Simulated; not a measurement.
**Single-point calculation of AlGa3N4**

The run: single-point calculation of AlGa3N4 (P1, 8 atoms in the cell). Method and program: DFT r2SCAN, scalar-relativistic, plane waves, PAW, no spin polarisation.

The structure derives from a Materials Project entry. It belongs to a series of runs on one base structure; here: all atoms moved at random (sigma 0.06 A a component). Figures and captions count atoms from 1; the log counts them from 0 in places.

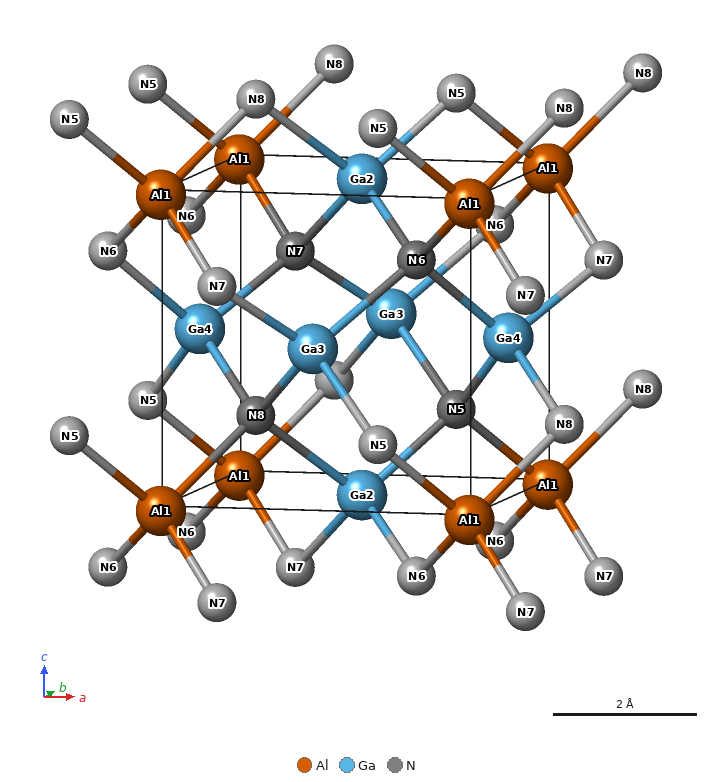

Fig. 1: The input geometry (ball-and-stick view of the cell of the calculation, seen slightly off an axis; neighbours outside the cell are drawn fainter; atoms are numbered from 1 in the order of the input). An atom can appear more than once, as a periodic image. Near neighbours in the periodic cell (some may lie outside the picture): Al has 4 N at 1.86 to 2.03 Å; Ga has 4 N at 1.85 to 2.14 Å; N has 1 Al at 1.86 to 2.03 Å and 3 Ga at 1.85 to 2.14 Å.

### Input file
```yaml
crystal:
  lattice:
    - [4.47168536, 0.0, 0.0]
    - [0.0, 4.47168536, 0.0]
    - [0.0, 0.0, 4.47168536]
  atoms:
    - { symbol: Al, position: [0.0005771183, -0.020124825, -0.0136908592] }
    - { symbol: Ga, position: [0.5146682981, 0.5218688251, -0.0093075145] }
    - { symbol: Ga, position: [0.4865892119, 0.005328945, 0.5095248562] }
    - { symbol: Ga, position: [-0.0067402992, 0.5062117719, 0.5030474635] }
    - { symbol: "N", position: [0.7655903451, 0.7359790948, 0.2448863192] }
    - { symbol: "N", position: [0.7594389967, 0.2512405046, 0.7715098589] }
    - { symbol: "N", position: [0.2385060999, 0.7572204804, 0.7279765064] }
    - { symbol: "N", position: [0.2413702294, 0.2422752032, 0.2660533695] }
basis:
  ecutwfc: 500
kpoints:
  mp_grid: { grid: [6, 6, 6] }
hamiltonian:
  xc: r2scan
scf:
  occupations: { method: gaussian, width: 0.05 }
output:
  forces: true
  stress: true
  eigenvalues: true
  write_density: true
  write_potential: true
  elf: true
  volumetric_format: npy
```

Machine: 2 threads of Arm Neoverse V2, 24 GiB of memory available, shared host.

Launch command:
```bash
dft run input.yaml --threads 2 --pin off --max-ram 5120MiB --backend cpu --events-out ev --progress --plain --runs-dir out
```

### Log
```
Engine: dft, aarch64-unknown-linux-gnu
Pseudopotentials: kind: paw
Pseudopotential: Al, paw, valence charge 3, recommended cutoff 500 eV (meta_gga), Al.paw
Pseudopotential: Ga, paw, valence charge 13, recommended cutoff 500 eV (meta_gga), Ga.paw
Pseudopotential: N, paw, valence charge 5, recommended cutoff 500 eV (meta_gga), N.paw
Functional definition: r2SCAN
  parameter k0 = 0.174
  parameter k1 = 0.065
  parameter a1 = 4.9479
  exchange = r2scan_x(k0 = k0, k1 = k1, a1 = a1)
  correlation = r2scan_c
Crystal: 8 atoms, lattice volume = 89.416 Å³
Basis set: ecut = 500 eV, 2301 PW (Γ), exchange–correlation on 144×144×144 points (64 copies of the dense FFT grid, shifted against one another)
Bands: 39, of which v1, the nominal top of the filled ones, is band 31 counted from 1 (30 counted from 0)
Symmetry: 1 space group operations
Space group: P1 (ITA 1), of the structure as read, at distance tolerance 4.5e-5 Å
k-points: 112 of 216 (time reversal used)
Non-local potential: Al, projectors of the file, l = 0: 2, l = 1: 2, l = 2: 1
Non-local potential: Ga, projectors of the file, l = 0: 2, l = 1: 2, l = 2: 3, l = 3: 1
Non-local potential: N, projectors of the file, l = 0: 2, l = 1: 2, l = 2: 1
PAW form: soft (Blöchl's): semilocal exchange-correlation on the pseudo side does not see the compensation charge
PAW frozen core: Al, regenerated for the run's functional (the file was generated under x = pbe(κ = 0.804, μ = 0.2195149727645171), c = pbe(β = 0.06672455060314922))
PAW frozen core: Ga, regenerated for the run's functional (the file was generated under x = pbe(κ = 0.804, μ = 0.2195149727645171), c = pbe(β = 0.06672455060314922))
PAW frozen core: N, regenerated for the run's functional (the file was generated under x = pbe(κ = 0.804, μ = 0.2195149727645171), c = pbe(β = 0.06672455060314922))
PAW one-centre angular grid: Al, 302 points (default); XC on 160 Gauss nodes
PAW one-centre angular grid: Ga, 590 points (default); XC on 160 Gauss nodes
PAW one-centre angular grid: N, 302 points (default); XC on 160 Gauss nodes
Initial density: superposition of atomic densities (neutral atoms: chi_scale 0, normalization atom), corrected by the library's trained network
Initial wavefunctions: pseudopotential atomic-orbital guess
Functional: x = r2scan, c = r2scan; τ floored in thin density (d = 2e-4 eV/Å³)
SCF iter   1: F=—  HF=-13456.548680 eV  |F-HF|=—  |Δ(HF+E_count)|=         —  Δρ=1.13e-2  dr2=5.81e-2  dr2_τ=4.49e-1  ethr=1.77e-3  ⟨swp⟩=6.6  Hψ=18161  notcnv=0  defer=14
preconditioner: auto → Resta (q_TF=auto, 2.567 Å⁻¹)  ε∞=4.2  [insulator: Δε(μ)=2.359 eV  Ē_g=17.210 eV  σ=0.050 eV  W_gap=1.00  n_scr=26 (ndim 8)  ℏωp=30.9 eV  f_vac=0.000  D(μ)=0.00/eV (n_scr^D=0)  ε∞_Penn≈4.2]
SCF iter   2: F=—  HF=-13456.711050 eV  |F-HF|=—  |Δ(HF+E_count)|=   1.62e-1  Δρ=5.59e-3  dr2=2.00e-2  dr2_τ=4.98e-4  ethr=9.36e-5  ⟨swp⟩=2.1  Hψ=9281  notcnv=0  defer=361
SCF iter   3: F=—  HF=-13456.709330 eV  |F-HF|=—  |Δ(HF+E_count)|=   1.72e-3  Δρ=3.42e-3  dr2=5.15e-3  dr2_τ=2.21e-4  ethr=3.23e-5  ⟨swp⟩=2.8  Hψ=7633  notcnv=0  defer=361
SCF iter   4: F=—  HF=-13456.709096 eV  |F-HF|=—  |Δ(HF+E_count)|=   2.34e-4  Δρ=3.55e-4  dr2=1.11e-4  dr2_τ=4.00e-5  ethr=8.31e-6  ⟨swp⟩=2.2  Hψ=7496  notcnv=0  defer=361
SCF iter   5: F=—  HF=-13456.709121 eV  |F-HF|=—  |Δ(HF+E_count)|=   2.52e-5  Δρ=1.79e-4  dr2=1.87e-5  dr2_τ=2.80e-6  ethr=1.79e-7  ⟨swp⟩=2.0  Hψ=7152  notcnv=0  defer=361
SCF iter   6: F=—  HF=-13456.709128 eV  |F-HF|=—  |Δ(HF+E_count)|=   7.24e-6  Δρ=9.02e-5  dr2=7.64e-6  dr2_τ=1.12e-6  ethr=3.01e-8  ⟨swp⟩=2.0  Hψ=7473  notcnv=0  defer=361
SCF iter   7: F=—  HF=-13456.709127 eV  |F-HF|=—  |Δ(HF+E_count)|=   1.04e-6  Δρ=1.90e-5  dr2=3.74e-7  dr2_τ=2.39e-8  ethr=1.23e-8  ⟨swp⟩=2.1  Hψ=5859  notcnv=0  defer=361
SCF iter   8: F=-13456.709127 eV  HF=-13456.709127 eV  |F-HF|=4.17e-8  |Δ(HF+E_count)|=   2.67e-8  Δρ=8.54e-6  dr2=6.53e-8  dr2_τ=4.70e-9  ethr=1.61e-10  ⟨swp⟩=13.8  Hψ=30991  notcnv=0
SCF 1 converged in 8 iterations: F = -13456.709127 eV  dr2 = 6.53e-8
  greatest PAW one-centre occupation: 0.995 electrons in one spin orbital (limit 2), on the Ga atom at site 2 (counted from 0), in its partial waves of l = 2
```

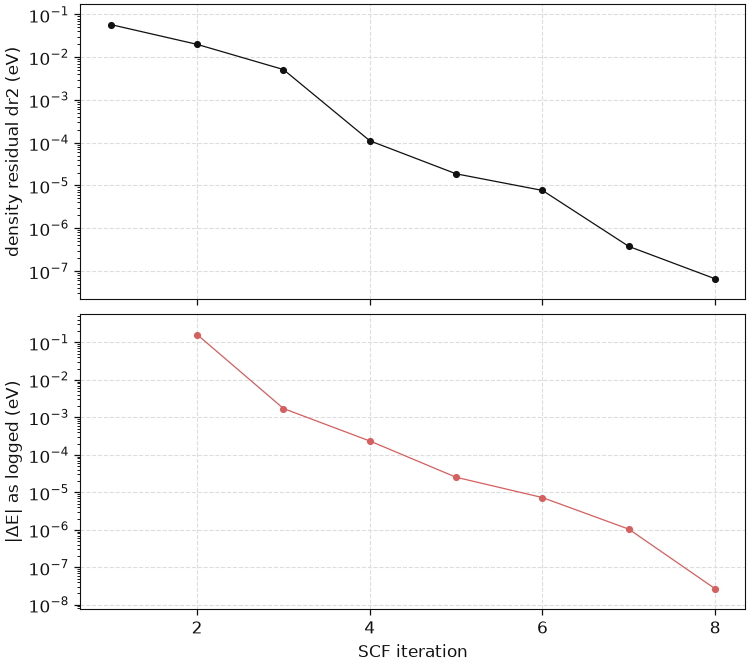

Fig. 2: Convergence of the self-consistent field: density residual dr2 and size of the energy change against the SCF iteration. The residual falls at every step.

```
SCF converged after 8 iterations
Free energy (F): -13456.709127 eV
Harris-Foulkes:  -13456.709127 eV  (|F-HF|=4.17e-8)
Internal energy: -13456.709127 eV  (E = F + TS)
E sigma→0 (E₀):  -13456.709127 eV
Fermi energy:    10.095360 eV
--- Per-component energies (eV) ---
  E_band       = -50.167172
  E_kinetic    = 902.222282
  E_local      = -6574.667846  (includes V_loc(G=0)·N_el)
  E_nonlocal   = 1483.300592
  E_hartree    = 3018.902590
  E_xc         = -464.383911
  E_vxc        = -550.426696  (∫ρ·V_xc dr)
  E_paw        = -7013.244137  (= ΣΔE_a)
  E_vpaw       = -1378.418114  (= ΣTr[D̂ρ^β])
  E_aug_tail   = -0.000048  (compensation charges beyond the density's cutoff)
  E_vtau       = 30.010199  (kinetic-family band-sum trace: ∫τ·v_τ [+ j·A + Jᵃ·Aᵃ] dr)
  E_ewald      = -4806.701074
  E_core_change = -2.137576  (= ΣΔE_core)
  E_smearing   = -0.000000  (= −TS)
  E_closure    = 0.000000  (closes the sum)
  Σ components = -13456.709127   (vs F -13456.709127, Δ=0.00e0)
--- Forces (eV/Å), atoms counted from 1 ---
  atom   1  Al     0.22681389     1.75703969     1.73488356
  atom   2  Ga    -1.75181633    -1.72666204     0.71918551
  atom   3  Ga     1.78162042     0.72132013    -1.06977794
  atom   4  Ga     0.30600692    -1.97099304    -0.43330438
  atom   5  N     -0.84693920     2.22505314    -0.20190207
  atom   6  N     -0.34087737    -0.82635717    -0.90053504
  atom   7  N      0.60797763    -0.38796895     2.34778252
  atom   8  N      0.01722769     0.20855805    -2.19633437
  max |Σ_I F_I| component: 1.37e-5 eV/Å
--- Stress (GPa, compression-positive) ---
        2.514768       0.071766       1.671730
        0.071817       2.391855      -0.885235
        1.671612      -0.885177       2.022737
  P = ⅓ Tr σ = 2.3098 GPa (23.098 kbar)
--- Band table (eV; the first three rows and the last of 112) ---
  k-point 0: bands = ["-7.9297", "-6.7678", "-6.4907", "-6.1503", "-4.9270", "-4.9018", "-4.8934", "-4.8531", "-4.8444", "-4.7310", "-4.6996", "-4.6543", "-4.6341", "-4.5828", "-4.4881", "-4.4672", "-3.3392", "-3.2764", "-3.1022", "2.3976", "2.7245", "3.4309", "5.9689", "6.0344", "6.1360", "6.1664", "6.3266", "6.4842", "8.6974", "8.8379", "8.9132", "11.2776", "12.1652", "12.7354", "13.1859", "15.6809", "16.1959", "17.8107", "20.0054"]
  k-point 1: bands = ["-7.8327", "-6.7920", "-6.5008", "-6.1587", "-4.9211", "-4.8910", "-4.8830", "-4.8554", "-4.8272", "-4.7326", "-4.7193", "-4.6656", "-4.6576", "-4.5816", "-4.4911", "-4.4696", "-3.5332", "-3.2606", "-3.0678", "2.5364", "2.9756", "3.6122", "5.6837", "5.8264", "5.9843", "6.0681", "6.3011", "6.5096", "8.1165", "8.5722", "8.6924", "11.9769", "12.6933", "13.2224", "13.6815", "15.9368", "16.6639", "18.0794", "19.7547"]
  k-point 2: bands = ["-7.5865", "-6.8808", "-6.5248", "-6.1787", "-4.9023", "-4.8717", "-4.8487", "-4.8413", "-4.8124", "-4.7653", "-4.7211", "-4.7074", "-4.6715", "-4.5774", "-4.4973", "-4.4731", "-4.0201", "-3.1715", "-2.9610", "2.8299", "3.4165", "4.2418", "5.1411", "5.3224", "5.5565", "5.6903", "6.6312", "6.7753", "6.9725", "8.1276", "8.2078", "13.1401", "13.7092", "14.4480", "14.8966", "16.4671", "17.6430", "18.2763", "19.3075"]
  k-point 111: bands = ["-7.2141", "-6.8807", "-6.6048", "-6.2237", "-4.9163", "-4.9024", "-4.8938", "-4.8532", "-4.7801", "-4.7514", "-4.6833", "-4.6369", "-4.5855", "-4.5216", "-4.4460", "-3.8432", "-3.7453", "-3.6443", "-3.2592", "1.2619", "1.8106", "2.0601", "2.5053", "7.3346", "7.4454", "7.5799", "7.7146", "8.0952", "8.1851", "8.2728", "8.5868", "13.9858", "14.1598", "14.4836", "15.6833", "17.6492", "18.2340", "18.4678", "19.0514"]
```

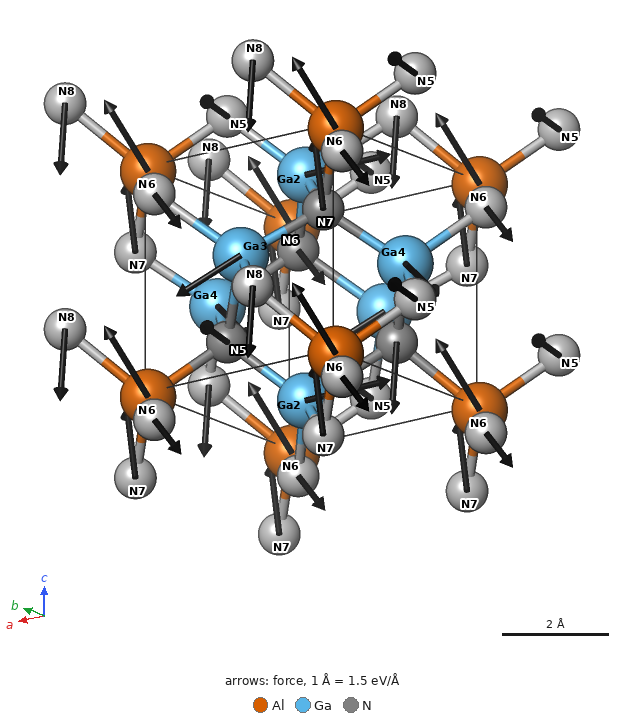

Fig. 3: Forces on the atoms as black arrows (ball-and-stick view of the cell of the calculation, seen at an oblique angle; neighbours outside the cell are drawn fainter; atoms are numbered from 1 in the order of the input). The largest act on Ga2 (2.56 eV/Å); Al1 (2.48 eV/Å); N7 (2.46 eV/Å); N5 (2.39 eV/Å), among others. The geometry is not a stationary point of this energy.

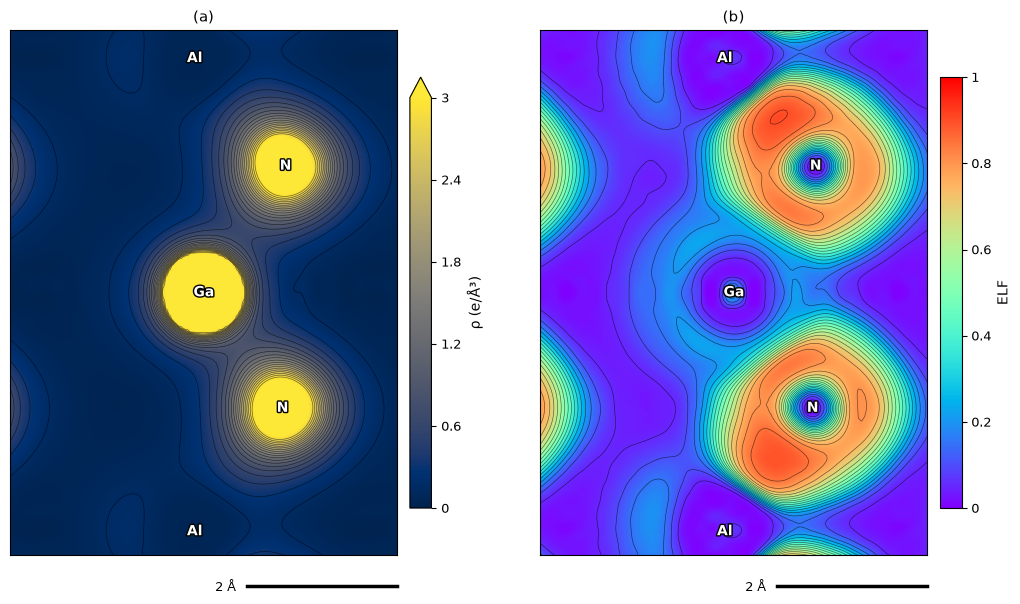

Fig. 4: (a) valence electron density; (b) electron localisation function on the (101̄) plane of the conventional cell. The section cuts through Al, Ga and N sites. Ga–N (1.87 Å): ρ at the midpoint is about 0.87 e/Å³; the ELF is about 0.50 at the midpoint. Al–N (1.89 Å): the density is about 0.7 e/Å³ at the midpoint; the ELF peaks at about 0.90 between the atoms, which marks a polar covalent bond. Ga–N (1.87 Å): the density is about 0.87 e/Å³ at the midpoint; the ELF is about 0.50 at the midpoint. Ga–N (2.02 Å): the density is about 0.65 e/Å³ at the midpoint; the ELF is about 0.45 at the midpoint. Away from the nuclei the density in this plane falls to 0.02 e/Å³ at its lowest. In a PAW calculation such maps are meaningful between the atoms, not at the nuclei.

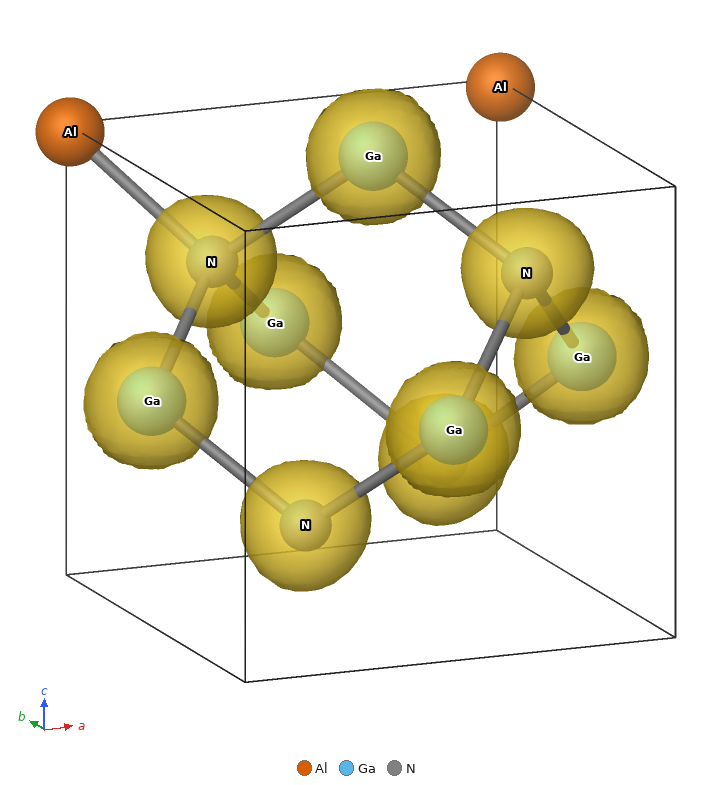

Fig. 5: Isosurface of the valence charge density (pseudo) at 1.5 e/Å³ (yellow), seen slightly off an axis. Sticks mark near contacts. The outline is the cell set on symmetry axes. At this value the density breaks into separate islands; it holds about 60 % of the electrons treated as valence (semicore included). It is pinched off along the Ga–N (1.85 Å), Al–N (1.86 Å), Ga–N (1.90 Å) and Al–N (1.91 Å) contacts. On the grid the lowest density along these lines, outside the cores, is 0.87 e/Å³ (Ga–N, 1.85 Å), 0.61 e/Å³ (Al–N, 1.86 Å), 0.79 e/Å³ (Ga–N, 1.90 Å) and 0.57 e/Å³ (Al–N, 1.91 Å).

### Results in brief

- outcome: converged
- space group (tolerance 0.01 Å): P1 (1)
- electrons treated: 62
- free energy: −13456.7091 eV
- Fermi energy: 10.095 eV
- gap on the k-point mesh: 2.36 eV
- pressure: 2.31 GPa
- largest force (length of the vector): 2.563 eV/Å
- wall time: 62 s (CPU time 2.1 min)
- peak memory: 0.72 GiB
